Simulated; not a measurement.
# Counting the atoms in a cell of LaH₃

LaH₃ in the cubic space group Fm3̄m; a = 5.501 Å. The picture shows the structure after relaxing cell and atoms with PBEsol.

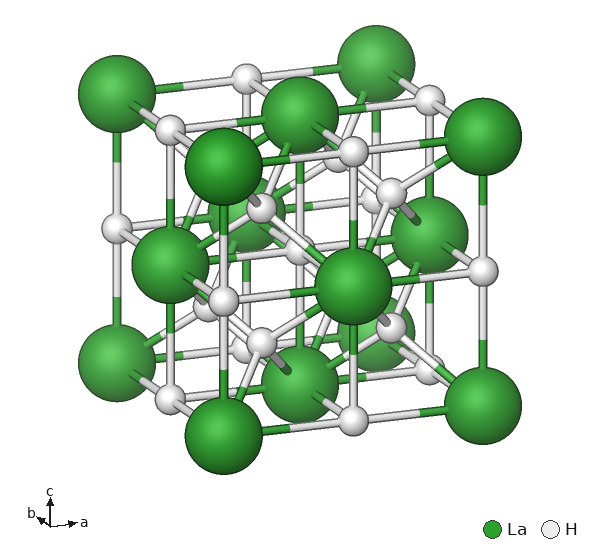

The picture shows more atoms than one cell owns: a corner is shared by eight cells, an edge by four and a face by two. That gives:

| element | place | drawn | share of each | atoms |
| --- | --- | --- | --- | --- |
| La | at a corner | 8 | 1/8 | 1 |
| La | on a face | 6 | 1/2 | 3 |
| H | on an edge | 12 | 1/4 | 3 |
| H | inside | 9 | 1 | 9 |

So the cell holds 4 La and 12 H, which is four formula units of LaH₃.

Its volume is 166.44 Å³ and the atoms in it weigh 567.72 u, so the density is 567.72 × 1.6605 / 166.44 = 5.66 g/cm³.

The run says nothing on whether this crystal structure is the stable one.

Cost of the run (cell relaxation, PBEsol, LaH3, 4 atoms, k-mesh 12×12×12, cutoff 420 eV): 3.4 s of wall time on 4 threads of Arm Neoverse V2, shared host.
